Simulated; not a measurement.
```
CELL_PARAMETERS angstrom
3.22929 0.00000 0.00000
0.00000 3.22929 0.00000
0.00000 0.00000 21.93730
ATOMIC_POSITIONS crystal
Si 0.00000 0.00000 0.18234
W 0.50000 0.50000 0.24166
Si 0.00000 0.00000 0.30099
Si 0.50000 0.50000 0.35901
W 0.00000 0.00000 0.41784
Si 0.50000 0.50000 0.47578
N 0.50000 0.62500 0.54985
```

A point of a scan over the structure, not its minimum; not relaxed (largest force 0.6 eV/Å); computed without spin polarisation; PAW files of the earlier set (soft_1).

The calculation used an electronic-structure code, DFT PBE, scalar-relativistic, plane waves, PAW.

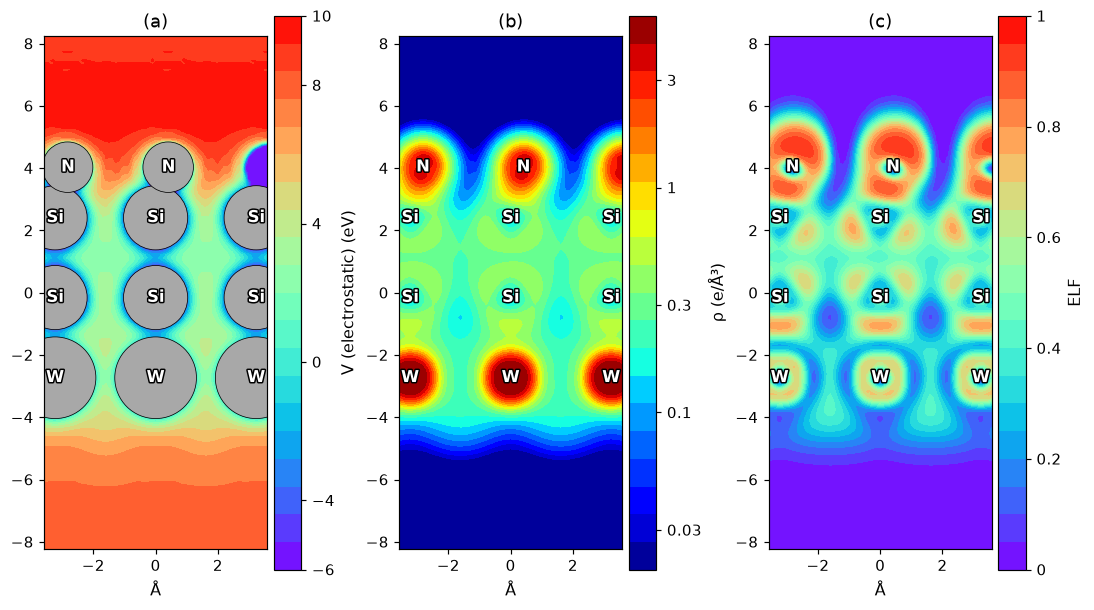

Si4W2N (slab). (a) electrostatic potential (local pseudopotential plus Hartree) felt by an electron; (b) valence charge density (pseudo); (c) ELF on the (100) plane of the calculation cell, a cut from vacuum to vacuum. Grey discs cover the atomic cores in the potential map.

Core electrons are frozen (PAW), and the valence fields are smoothed inside the atomic spheres.

Describe what can be read from this map.

Atoms in the plane: W, Si and N. Si–N (1.67 Å): the density is about 1.2 e/Å³ at the midpoint; the ELF peaks at about 0.90 between the atoms. Si–Si (2.56 Å): ρ is about 0.33 e/Å³ halfway; the ELF is about 0.40 at the midpoint. Si–W (2.57 Å): ρ at the midpoint is about 0.46 e/Å³; the ELF peaks at about 0.80 in the valence shell of Si, 0.9 Å from its nucleus, and is about 0.45 at the midpoint. The density dies away to nearly zero in the vacuum. The ELF also peaks beside N, away from the bonds: lone-pair regions. The features right at W lie inside the PAW spheres, where the map follows smoothed inner orbitals and isn't to be read closely.

Time and hardware: the PBE relaxation behind this (7 atoms in its input) took 69 s on one thread of Arm Neoverse V2, with a peak memory of 0.47 GiB. Launch command: `dft run input.yaml --threads 1 --pin off --max-ram 3072MiB --backend cpu --events-out ev --progress --plain --runs-dir out`. The host was shared with other jobs. The program was a development build.
